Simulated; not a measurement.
**AlAs: biaxial against axial strain**

The task, for AlAs: map the energy over biaxial and axial strain.

Method: DFT PBE, scalar-relativistic, plane waves, PAW.

### Step 1. The starting structure

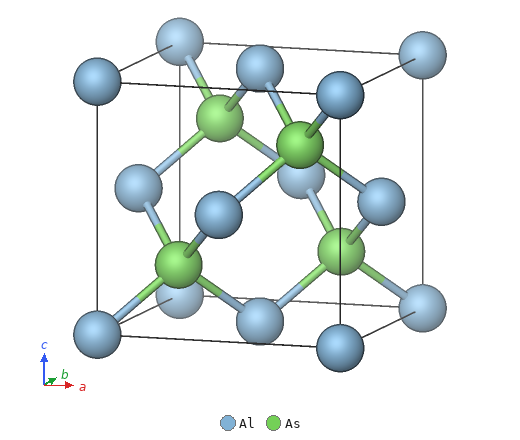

The starting structure, seen slightly off an axis (aluminium light blue, arsenic green). Atoms on the faces are drawn again on the opposite ones. The cell drawn here is the conventional one.

Structure file:

```cif
data_structure
_symmetry_space_group_name_H-M 'P 1'
_symmetry_Int_Tables_number 1
_cell_length_a 4.0028
_cell_length_b 4.0028
_cell_length_c 4.0028
_cell_angle_alpha 60.000
_cell_angle_beta 60.000
_cell_angle_gamma 60.000
_cell_volume 45.35
loop_
_atom_site_label
_atom_site_type_symbol
_atom_site_fract_x
_atom_site_fract_y
_atom_site_fract_z
_atom_site_occupancy
Al1 Al 0.00000 0.00000 0.00000 1
As1 As 0.75000 0.75000 0.75000 1
```

No relaxation comes first: the listed cell is the starting point.

### Step 2. The undisturbed cell

File input.yaml:

```yaml
crystal:
  lattice:
    - [0.0, 2.8304, 2.8304]
    - [2.8304, 0.0, 2.8304]
    - [2.8304, 2.8304, 0.0]
  atoms:
    - { symbol: Al, position: [0.0, 0.0, 0.0] }
    - { symbol: As, position: [0.75, 0.75, 0.75] }
basis:
  ecutwfc: 420
kpoints:
  mp_grid: { grid: [8, 8, 8] }
hamiltonian:
  xc: pbe
scf:
  occupations: { method: gaussian, width: 0.05 }
output:
  forces: true
  stress: true
  eigenvalues: true
```

Log, cut to the lines that bear on the results:

```text
Warning: RAYON_NUM_THREADS=1 ignored (pool sized by the plan → 1); use --threads N
[...]
Pseudopotentials: kind: paw
Pseudopotential: Al, paw, valence charge 3, recommended cutoff 420 eV (normal), Al.paw
Pseudopotential: As, paw, valence charge 15, recommended cutoff 420 eV (normal), As.paw
Functional definition: PBE
[...]
Crystal: 2 atoms, lattice volume = 45.350 Å³
Basis set: ecut = 420 eV, 893 PW (Γ), exchange–correlation on 54×54×54 points (8 copies of the dense FFT grid, shifted against one another)
Bands: 13, of which v1, the nominal top of the filled ones, is band 9 counted from 1 (8 counted from 0)
Symmetry: 24 space group operations
Space group: F-43m (ITA 216), of the structure as read, at distance tolerance 3.6e-5 Å
k-points: 29 of 512 (time reversal used)
[...]
SCF iter   1: F=—  HF=-5394.602367 eV  |F-HF|=—  |Δ(HF+E_count)|=         —  Δρ=1.65e-3  dr2=2.27e-3  ethr=1.77e-3  ⟨swp⟩=5.4  Hψ=2263  notcnv=0
[...]
SCF iter   6: F=-5394.601586 eV  HF=-5394.601586 eV  |F-HF|=1.40e-10  |Δ(HF+E_count)|=   1.57e-9  Δρ=3.23e-7  dr2=3.82e-11  ethr=3.60e-12  ⟨swp⟩=1.0  Hψ=1131  notcnv=0
[...]
SCF converged after 6 iterations
Free energy (F): -5394.601586 eV
[...]
E sigma→0 (E₀):  -5394.601586 eV
Fermi energy:    7.089454 eV
[...]
--- Forces (eV/Å), atoms counted from 1 ---
  atom   1  Al    -0.00000000     0.00000000     0.00000000
  atom   2  As     0.00000000    -0.00000000     0.00000000
[...]
--- Stress (GPa, compression-positive) ---
        2.586581      -0.000000      -0.000000
        0.000000       2.586581       0.000000
       -0.000000       0.000000       2.586581
  P = ⅓ Tr σ = 2.5866 GPa (25.866 kbar)
--- Band table (eV; the first three rows and the last of 29) ---
  k-point 0: bands = ["-28.0009", "-28.0009", "-28.0009", "-27.9903", "-27.9903", "-5.4965", "6.3671", "6.3671", "6.3671", "8.4211", "10.6706", "10.6706", "10.6706"]
[...]
```

It took 1.2 s on 1 thread of an Arm CPU, shared host; peak memory 0.28 GiB.

Reference values: F = -5394.6016 eV; pressure 2.59 GPa; largest force 0.000 eV/Å; gap on the mesh 1.44 eV.

### Step 3. Next: biaxial against axial strain

The cell is strained by p along both x and y and by q along z, with fractional coordinates fixed.

### Step 4. Point p = -0.050, q = -0.050

input.yaml, as its differences from that of step 2:

```diff
@@ -2,5 +2,5 @@
   lattice:
-    - [0.0, 2.8304, 2.8304]
-    - [2.8304, 0.0, 2.8304]
-    - [2.8304, 2.8304, 0.0]
+    - [0.0, 2.68888, 2.68888]
+    - [2.68888, 0.0, 2.68888]
+    - [2.68888, 2.68888, 0.0]
   atoms:
```

Log, cut to the lines that bear on the results:

```text
Warning: RAYON_NUM_THREADS=1 ignored (pool sized by the plan → 1); use --threads N
[...]
[... 4 set-up lines as earlier in the session ...]
[...]
Crystal: 2 atoms, lattice volume = 38.882 Å³
Basis set: ecut = 420 eV, 749 PW (Γ), exchange–correlation on 54×54×54 points (8 copies of the dense FFT grid, shifted against one another)
Bands: 13, of which v1, the nominal top of the filled ones, is band 9 counted from 1 (8 counted from 0)
[... 1 set-up line as earlier in the session ...]
Space group: F-43m (ITA 216), of the structure as read, at distance tolerance 3.4e-5 Å
k-points: 29 of 512 (time reversal used)
[...]
SCF iter   1: F=—  HF=-5394.205921 eV  |F-HF|=—  |Δ(HF+E_count)|=         —  Δρ=9.30e-4  dr2=4.86e-4  ethr=1.77e-3  ⟨swp⟩=5.4  Hψ=2257  notcnv=0
[...]
SCF iter   6: F=-5394.205765 eV  HF=-5394.205765 eV  |F-HF|=1.14e-10  |Δ(HF+E_count)|=   1.61e-8  Δρ=8.07e-7  dr2=1.88e-10  ethr=5.20e-11  ⟨swp⟩=2.0  Hψ=1220  notcnv=0
[...]
SCF converged after 6 iterations
Free energy (F): -5394.205765 eV
[...]
E sigma→0 (E₀):  -5394.205765 eV
Fermi energy:    8.753582 eV
[...]
--- Forces (eV/Å), atoms counted from 1 ---
  atom   1  Al    -0.00000000     0.00000000     0.00000000
  atom   2  As     0.00000000    -0.00000000    -0.00000000
[...]
--- Stress (GPa, compression-positive) ---
       19.013316       0.000000      -0.000000
       -0.000000      19.013316       0.000000
       -0.000000       0.000000      19.013316
  P = ⅓ Tr σ = 19.0133 GPa (190.133 kbar)
--- Band table (eV; the first three rows and the last of 29) ---
  k-point 0: bands = ["-26.2172", "-26.2172", "-26.2172", "-26.1998", "-26.1998", "-4.6227", "8.1841", "8.1841", "8.1841", "11.5075", "12.7622", "12.7622", "12.7622"]
[...]
```

Wall time 1.2 s (1 thread of an Arm CPU, shared host); peak memory 0.28 GiB.

### Step 5. Point p = -0.050, q = 0.000

input.yaml, as its differences from that of step 4:

```diff
@@ -2,4 +2,4 @@
   lattice:
-    - [0.0, 2.68888, 2.68888]
-    - [2.68888, 0.0, 2.68888]
+    - [0.0, 2.68888, 2.8304]
+    - [2.68888, 0.0, 2.8304]
     - [2.68888, 2.68888, 0.0]
```

Log, cut to the lines that bear on the results:

```text
[...]
SCF converged after 6 iterations
Free energy (F): -5394.393222 eV
[...]
E sigma→0 (E₀):  -5394.393222 eV
Fermi energy:    8.182061 eV
[...]
--- Forces (eV/Å), atoms counted from 1 ---
  atom   1  Al    -0.00000000     0.00000000     0.00000000
  atom   2  As     0.00000000     0.00000000    -0.00000000
[...]
--- Stress (GPa, compression-positive) ---
       13.312839      -0.000000       0.000000
       -0.000000      13.312839       0.000000
       -0.000000       0.000000      10.438307
  P = ⅓ Tr σ = 12.3547 GPa (123.547 kbar)
--- Band table (eV; the first three rows and the last of 59) ---
  k-point 0: bands = ["-26.8318", "-26.8318", "-26.8248", "-26.8190", "-26.8104", "-4.9213", "7.3619", "7.6493", "7.6493", "10.4176", "12.0280", "12.0280", "12.0897"]
[...]
```

Wall time 2.1 s (1 thread of an Arm CPU, shared host); peak memory 0.31 GiB.

### Step 6. At p = -0.050, q = 0.050

input.yaml, as its differences from that of step 5:

```diff
@@ -2,4 +2,4 @@
   lattice:
-    - [0.0, 2.68888, 2.8304]
-    - [2.68888, 0.0, 2.8304]
+    - [0.0, 2.68888, 2.97192]
+    - [2.68888, 0.0, 2.97192]
     - [2.68888, 2.68888, 0.0]
```

Log, cut to the lines that bear on the results:

```text
[...]
SCF converged after 6 iterations
Free energy (F): -5394.475366 eV
[...]
E sigma→0 (E₀):  -5394.475366 eV
Fermi energy:    7.683926 eV
[...]
--- Forces (eV/Å), atoms counted from 1 ---
  atom   1  Al     0.00000000    -0.00000000     0.00000000
  atom   2  As    -0.00000000     0.00000000    -0.00000000
[...]
--- Stress (GPa, compression-positive) ---
        9.143271       0.000000      -0.000000
       -0.000000       9.143271      -0.000000
       -0.000000      -0.000000       2.552025
  P = ⅓ Tr σ = 6.9462 GPa (69.462 kbar)
--- Band table (eV; the first three rows and the last of 59) ---
  k-point 0: bands = ["-27.3902", "-27.3902", "-27.3818", "-27.3767", "-27.3648", "-5.1848", "6.5946", "7.1902", "7.1902", "9.3692", "11.3808", "11.3808", "11.5134"]
[...]
```

Run time: 2.3 s. Hardware: 1 thread of an Arm CPU, shared host; peak memory 0.31 GiB.

### Step 7. At p = 0.000, q = -0.050

input.yaml, as its differences from that of step 6:

```diff
@@ -2,5 +2,5 @@
   lattice:
-    - [0.0, 2.68888, 2.97192]
-    - [2.68888, 0.0, 2.97192]
-    - [2.68888, 2.68888, 0.0]
+    - [0.0, 2.8304, 2.68888]
+    - [2.8304, 0.0, 2.68888]
+    - [2.8304, 2.8304, 0.0]
   atoms:
```

Log, cut to the lines that bear on the results:

```text
[...]
SCF converged after 6 iterations
Free energy (F): -5394.523664 eV
[...]
E sigma→0 (E₀):  -5394.523664 eV
Fermi energy:    7.620145 eV
[...]
--- Forces (eV/Å), atoms counted from 1 ---
  atom   1  Al    -0.00000000     0.00000000    -0.00000000
  atom   2  As     0.00000000     0.00000000    -0.00000000
[...]
--- Stress (GPa, compression-positive) ---
        6.168864       0.000000      -0.000000
       -0.000000       6.168864       0.000000
        0.000000       0.000000       8.482976
  P = ⅓ Tr σ = 6.9402 GPa (69.402 kbar)
--- Band table (eV; the first three rows and the last of 59) ---
  k-point 0: bands = ["-27.4285", "-27.4227", "-27.4227", "-27.4155", "-27.4087", "-5.2122", "6.8693", "6.8693", "7.1051", "9.3932", "11.3013", "11.3768", "11.3768"]
[...]
```

Run time: 2.1 s. Hardware: 1 thread of an Arm CPU, shared host; peak memory 0.31 GiB.

### Step 8. p = 0.000, q = 0.050

input.yaml, as its differences from that of step 7:

```diff
@@ -2,4 +2,4 @@
   lattice:
-    - [0.0, 2.8304, 2.68888]
-    - [2.8304, 0.0, 2.68888]
+    - [0.0, 2.8304, 2.97192]
+    - [2.8304, 0.0, 2.97192]
     - [2.8304, 2.8304, 0.0]
```

Log, cut to the lines that bear on the results:

```text
[...]
SCF converged after 6 iterations
Free energy (F): -5394.598864 eV
[...]
E sigma→0 (E₀):  -5394.598864 eV
Fermi energy:    6.617189 eV
[...]
--- Forces (eV/Å), atoms counted from 1 ---
  atom   1  Al    -0.00000000    -0.00000000     0.00000000
  atom   2  As     0.00000000    -0.00000000    -0.00000000
[...]
--- Stress (GPa, compression-positive) ---
        0.075264       0.000000       0.000000
        0.000000       0.075264       0.000000
       -0.000000       0.000000      -2.888787
  P = ⅓ Tr σ = -0.9128 GPa (-9.128 kbar)
--- Band table (eV; the first three rows and the last of 59) ---
  k-point 0: bands = ["-28.5270", "-28.5270", "-28.5215", "-28.5197", "-28.5129", "-5.7488", "5.6808", "5.9336", "5.9336", "7.5006", "10.0488", "10.0488", "10.1306"]
[...]
```

It took 2.5 s on 1 thread of an Arm CPU, shared host; peak memory 0.32 GiB.

### Step 9. At p = 0.050, q = -0.050

input.yaml, as its differences from that of step 8:

```diff
@@ -2,5 +2,5 @@
   lattice:
-    - [0.0, 2.8304, 2.97192]
-    - [2.8304, 0.0, 2.97192]
-    - [2.8304, 2.8304, 0.0]
+    - [0.0, 2.97192, 2.68888]
+    - [2.97192, 0.0, 2.68888]
+    - [2.97192, 2.97192, 0.0]
   atoms:
```

Log, cut to the lines that bear on the results:

```text
Warning: RAYON_NUM_THREADS=1 ignored (pool sized by the plan → 1); use --threads N
[...]
[... 4 set-up lines as earlier in the session ...]
[...]
Crystal: 2 atoms, lattice volume = 47.498 Å³
Basis set: ecut = 420 eV, 917 PW (Γ), exchange–correlation on 54×54×60 points (8 copies of the dense FFT grid, shifted against one another)
Bands: 13, of which v1, the nominal top of the filled ones, is band 9 counted from 1 (8 counted from 0)
Symmetry: 8 space group operations
Space group: I-4m2 (ITA 119), of the structure as read, at distance tolerance 3.6e-5 Å
k-points: 59 of 512 (time reversal used)
[...]
SCF iter   1: F=—  HF=-5394.566546 eV  |F-HF|=—  |Δ(HF+E_count)|=         —  Δρ=1.69e-3  dr2=2.49e-3  ethr=1.77e-3  ⟨swp⟩=5.6  Hψ=4631  notcnv=0
[...]
SCF iter   6: F=-5394.565779 eV  HF=-5394.565779 eV  |F-HF|=3.32e-10  |Δ(HF+E_count)|=  1.71e-10  Δρ=5.91e-7  dr2=1.51e-10  ethr=7.12e-12  ⟨swp⟩=1.0  Hψ=2311  notcnv=0
[...]
SCF converged after 6 iterations
Free energy (F): -5394.565779 eV
[...]
E sigma→0 (E₀):  -5394.565779 eV
Fermi energy:    6.650436 eV
[...]
--- Forces (eV/Å), atoms counted from 1 ---
  atom   1  Al    -0.00000000     0.00000000     0.00000000
  atom   2  As     0.00000000     0.00000000     0.00000000
[...]
--- Stress (GPa, compression-positive) ---
       -2.444759       0.000000      -0.000000
        0.000000      -2.444759       0.000000
       -0.000000       0.000000       2.028275
  P = ⅓ Tr σ = -0.9537 GPa (-9.537 kbar)
--- Band table (eV; the first three rows and the last of 59) ---
  k-point 0: bands = ["-28.4999", "-28.4904", "-28.4904", "-28.4903", "-28.4793", "-5.7232", "5.7518", "5.7518", "6.1602", "7.5056", "10.0290", "10.2062", "10.2062"]
[...]
```

Run time: 2.5 s. Hardware: 1 thread of an Arm CPU, shared host; peak memory 0.32 GiB.

### Step 10. At p = 0.050, q = 0.000

input.yaml, as its differences from that of step 9:

```diff
@@ -2,4 +2,4 @@
   lattice:
-    - [0.0, 2.97192, 2.68888]
-    - [2.97192, 0.0, 2.68888]
+    - [0.0, 2.97192, 2.8304]
+    - [2.97192, 0.0, 2.8304]
     - [2.97192, 2.97192, 0.0]
```

Log, cut to the lines that bear on the results:

```text
[...]
SCF converged after 6 iterations
Free energy (F): -5394.565438 eV
[...]
E sigma→0 (E₀):  -5394.565438 eV
Fermi energy:    6.064812 eV
[...]
--- Forces (eV/Å), atoms counted from 1 ---
  atom   1  Al    -0.00000000     0.00000000     0.00000000
  atom   2  As     0.00000000    -0.00000000     0.00000000
[...]
--- Stress (GPa, compression-positive) ---
       -4.508739      -0.000000       0.000000
        0.000000      -4.508739       0.000000
        0.000000       0.000000      -2.036272
  P = ⅓ Tr σ = -3.6846 GPa (-36.846 kbar)
--- Band table (eV; the first three rows and the last of 59) ---
  k-point 0: bands = ["-29.0377", "-29.0330", "-29.0330", "-29.0299", "-29.0244", "-5.9973", "5.2810", "5.2810", "5.4914", "6.6382", "9.4339", "9.5243", "9.5243"]
[...]
```

Run time: 2.4 s. Hardware: 1 thread of an Arm CPU, shared host; peak memory 0.33 GiB.

### Step 11. At p = 0.050, q = 0.050

input.yaml, as its differences from that of step 10:

```diff
@@ -2,4 +2,4 @@
   lattice:
-    - [0.0, 2.97192, 2.8304]
-    - [2.97192, 0.0, 2.8304]
+    - [0.0, 2.97192, 2.97192]
+    - [2.97192, 0.0, 2.97192]
     - [2.97192, 2.97192, 0.0]
```

Log, cut to the lines that bear on the results:

```text
[...]
SCF converged after 6 iterations
Free energy (F): -5394.503593 eV
[...]
E sigma→0 (E₀):  -5394.503593 eV
Fermi energy:    5.349938 eV
[...]
--- Forces (eV/Å), atoms counted from 1 ---
  atom   1  Al    -0.00000000     0.00000000    -0.00000000
  atom   2  As     0.00000000    -0.00000000     0.00000000
[...]
--- Stress (GPa, compression-positive) ---
       -5.839538       0.000000       0.000000
        0.000000      -5.839538       0.000000
       -0.000000       0.000000      -5.839538
  P = ⅓ Tr σ = -5.8395 GPa (-58.395 kbar)
--- Band table (eV; the first three rows and the last of 29) ---
  k-point 0: bands = ["-29.5276", "-29.5276", "-29.5276", "-29.5215", "-29.5215", "-6.2422", "4.8725", "4.8725", "4.8725", "5.8245", "8.9247", "8.9247", "8.9247"]
[...]
```

It took 1.5 s on 1 thread of an Arm CPU, shared host; peak memory 0.29 GiB.

### Step 12. p = -0.050, q = -0.025

input.yaml, as its differences from that of step 11:

```diff
@@ -2,5 +2,5 @@
   lattice:
-    - [0.0, 2.97192, 2.97192]
-    - [2.97192, 0.0, 2.97192]
-    - [2.97192, 2.97192, 0.0]
+    - [0.0, 2.68888, 2.75964]
+    - [2.68888, 0.0, 2.75964]
+    - [2.68888, 2.68888, 0.0]
   atoms:
```

Log, cut to the lines that bear on the results:

```text
[...]
SCF converged after 6 iterations
Free energy (F): -5394.313197 eV
[...]
E sigma→0 (E₀):  -5394.313197 eV
Fermi energy:    8.457660 eV
[...]
--- Forces (eV/Å), atoms counted from 1 ---
  atom   1  Al    -0.00000000     0.00000000    -0.00000000
  atom   2  As     0.00000000    -0.00000000    -0.00000000
[...]
--- Stress (GPa, compression-positive) ---
       15.948913       0.000000      -0.000000
        0.000000      15.948913       0.000000
        0.000000       0.000000      14.651014
  P = ⅓ Tr σ = 15.5163 GPa (155.163 kbar)
--- Band table (eV; the first three rows and the last of 59) ---
  k-point 0: bands = ["-26.5320", "-26.5320", "-26.5285", "-26.5169", "-26.5126", "-4.7767", "7.7658", "7.9064", "7.9064", "10.9562", "12.3832", "12.3832", "12.4128"]
[...]
```

Run time: 2 s. Hardware: 1 thread of an Arm CPU, shared host; peak memory 0.31 GiB.

### Step 13. Point p = -0.050, q = 0.025

input.yaml, as its differences from that of step 12:

```diff
@@ -2,4 +2,4 @@
   lattice:
-    - [0.0, 2.68888, 2.75964]
-    - [2.68888, 0.0, 2.75964]
+    - [0.0, 2.68888, 2.90116]
+    - [2.68888, 0.0, 2.90116]
     - [2.68888, 2.68888, 0.0]
```

Log, cut to the lines that bear on the results:

```text
Warning: RAYON_NUM_THREADS=1 ignored (pool sized by the plan → 1); use --threads N
[...]
[... 4 set-up lines as earlier in the session ...]
[...]
Crystal: 2 atoms, lattice volume = 41.951 Å³
Basis set: ecut = 420 eV, 821 PW (Γ), exchange–correlation on 54×54×54 points (8 copies of the dense FFT grid, shifted against one another)
Bands: 13, of which v1, the nominal top of the filled ones, is band 9 counted from 1 (8 counted from 0)
[... 1 set-up line as earlier in the session ...]
Space group: I-4m2 (ITA 119), of the structure as read, at distance tolerance 3.5e-5 Å
k-points: 59 of 512 (time reversal used)
[...]
SCF iter   1: F=—  HF=-5394.447261 eV  |F-HF|=—  |Δ(HF+E_count)|=         —  Δρ=1.18e-3  dr2=9.68e-4  ethr=1.77e-3  ⟨swp⟩=5.4  Hψ=4625  notcnv=0
[...]
SCF iter   6: F=-5394.446886 eV  HF=-5394.446886 eV  |F-HF|=1.91e-9  |Δ(HF+E_count)|=   1.47e-8  Δρ=1.42e-6  dr2=9.46e-10  ethr=8.52e-11  ⟨swp⟩=2.0  Hψ=2544  notcnv=0
[...]
SCF converged after 6 iterations
Free energy (F): -5394.446886 eV
[...]
E sigma→0 (E₀):  -5394.446886 eV
Fermi energy:    7.924737 eV
[...]
--- Forces (eV/Å), atoms counted from 1 ---
  atom   1  Al    -0.00000000     0.00000000     0.00000000
  atom   2  As     0.00000000     0.00000000    -0.00000000
[...]
--- Stress (GPa, compression-positive) ---
       11.058489      -0.000000       0.000000
       -0.000000      11.058489       0.000000
       -0.000000       0.000000       6.398740
  P = ⅓ Tr σ = 9.5052 GPa (95.052 kbar)
--- Band table (eV; the first three rows and the last of 59) ---
  k-point 0: bands = ["-27.1176", "-27.1176", "-27.1073", "-27.1070", "-27.0941", "-5.0571", "6.9717", "7.4111", "7.4111", "9.8893", "11.6945", "11.6945", "11.7907"]
[...]
```

Wall time 2.1 s (1 thread of an Arm CPU, shared host); peak memory 0.31 GiB.

### Step 14. p = -0.025, q = -0.050

input.yaml, as its differences from that of step 13:

```diff
@@ -2,5 +2,5 @@
   lattice:
-    - [0.0, 2.68888, 2.90116]
-    - [2.68888, 0.0, 2.90116]
-    - [2.68888, 2.68888, 0.0]
+    - [0.0, 2.75964, 2.68888]
+    - [2.75964, 0.0, 2.68888]
+    - [2.75964, 2.75964, 0.0]
   atoms:
```

Log, cut to the lines that bear on the results:

```text
[...]
SCF converged after 6 iterations
Free energy (F): -5394.404637 eV
[...]
E sigma→0 (E₀):  -5394.404637 eV
Fermi energy:    8.164212 eV
[...]
--- Forces (eV/Å), atoms counted from 1 ---
  atom   1  Al    -0.00000000     0.00000000    -0.00000000
  atom   2  As     0.00000000     0.00000000     0.00000000
[...]
--- Stress (GPa, compression-positive) ---
       11.974946       0.000000       0.000000
        0.000000      11.974946       0.000000
        0.000000       0.000000      13.129422
  P = ⅓ Tr σ = 12.3598 GPa (123.598 kbar)
--- Band table (eV; the first three rows and the last of 59) ---
  k-point 0: bands = ["-26.8421", "-26.8388", "-26.8388", "-26.8270", "-26.8231", "-4.9285", "7.4992", "7.4992", "7.6263", "10.4207", "12.0061", "12.0393", "12.0393"]
[...]
```

Run time: 2.1 s. Hardware: 1 thread of an Arm CPU, shared host; peak memory 0.31 GiB.

### Step 15. Point p = -0.025, q = 0.000

input.yaml, as its differences from that of step 14:

```diff
@@ -2,4 +2,4 @@
   lattice:
-    - [0.0, 2.75964, 2.68888]
-    - [2.75964, 0.0, 2.68888]
+    - [0.0, 2.75964, 2.8304]
+    - [2.75964, 0.0, 2.8304]
     - [2.75964, 2.75964, 0.0]
```

Log, cut to the lines that bear on the results:

```text
[...]
SCF converged after 6 iterations
Free energy (F): -5394.532946 eV
[...]
E sigma→0 (E₀):  -5394.532946 eV
Fermi energy:    7.614119 eV
[...]
--- Forces (eV/Å), atoms counted from 1 ---
  atom   1  Al    -0.00000000     0.00000000     0.00000000
  atom   2  As     0.00000000     0.00000000     0.00000000
[...]
--- Stress (GPa, compression-positive) ---
        7.419201       0.000000       0.000000
        0.000000       7.419201       0.000000
        0.000000       0.000000       6.020435
  P = ⅓ Tr σ = 6.9529 GPa (69.529 kbar)
--- Band table (eV; the first three rows and the last of 59) ---
  k-point 0: bands = ["-27.4350", "-27.4350", "-27.4319", "-27.4233", "-27.4195", "-5.2193", "6.8483", "6.9808", "6.9808", "9.3919", "11.3197", "11.3197", "11.3554"]
[...]
```

Wall time 2.1 s (1 thread of an Arm CPU, shared host); peak memory 0.31 GiB.

### Step 16. At p = -0.025, q = 0.050

input.yaml, as its differences from that of step 15:

```diff
@@ -2,4 +2,4 @@
   lattice:
-    - [0.0, 2.75964, 2.8304]
-    - [2.75964, 0.0, 2.8304]
+    - [0.0, 2.75964, 2.97192]
+    - [2.75964, 0.0, 2.97192]
     - [2.75964, 2.75964, 0.0]
```

Log, cut to the lines that bear on the results:

```text
Warning: RAYON_NUM_THREADS=1 ignored (pool sized by the plan → 1); use --threads N
[...]
[... 4 set-up lines as earlier in the session ...]
[...]
Crystal: 2 atoms, lattice volume = 45.266 Å³
Basis set: ecut = 420 eV, 901 PW (Γ), exchange–correlation on 60×60×54 points (8 copies of the dense FFT grid, shifted against one another)
Bands: 13, of which v1, the nominal top of the filled ones, is band 9 counted from 1 (8 counted from 0)
[... 2 set-up lines as earlier in the session ...]
k-points: 59 of 512 (time reversal used)
[...]
SCF iter   1: F=—  HF=-5394.569708 eV  |F-HF|=—  |Δ(HF+E_count)|=         —  Δρ=1.54e-3  dr2=1.92e-3  ethr=1.77e-3  ⟨swp⟩=5.6  Hψ=4643  notcnv=0
[...]
SCF iter   6: F=-5394.569050 eV  HF=-5394.569050 eV  |F-HF|=1.01e-9  |Δ(HF+E_count)|=  6.71e-10  Δρ=1.99e-6  dr2=1.51e-9  ethr=1.11e-10  ⟨swp⟩=2.0  Hψ=2497  notcnv=0
[...]
SCF converged after 6 iterations
Free energy (F): -5394.569050 eV
[...]
E sigma→0 (E₀):  -5394.569050 eV
Fermi energy:    7.129089 eV
[...]
--- Forces (eV/Å), atoms counted from 1 ---
  atom   1  Al     0.00000000     0.00000000     0.00000000
  atom   2  As    -0.00000000    -0.00000000    -0.00000000
[...]
--- Stress (GPa, compression-positive) ---
        4.146860       0.000000      -0.000000
        0.000000       4.146860      -0.000000
        0.000000      -0.000000      -0.550369
  P = ⅓ Tr σ = 2.5811 GPa (25.811 kbar)
--- Band table (eV; the first three rows and the last of 59) ---
  k-point 0: bands = ["-27.9773", "-27.9773", "-27.9695", "-27.9682", "-27.9581", "-5.4767", "6.1235", "6.5346", "6.5346", "8.4109", "10.6856", "10.6856", "10.7980"]
[...]
```

Run time: 2.2 s. Hardware: 1 thread of an Arm CPU, shared host; peak memory 0.32 GiB.

[end of part 1 of 2]
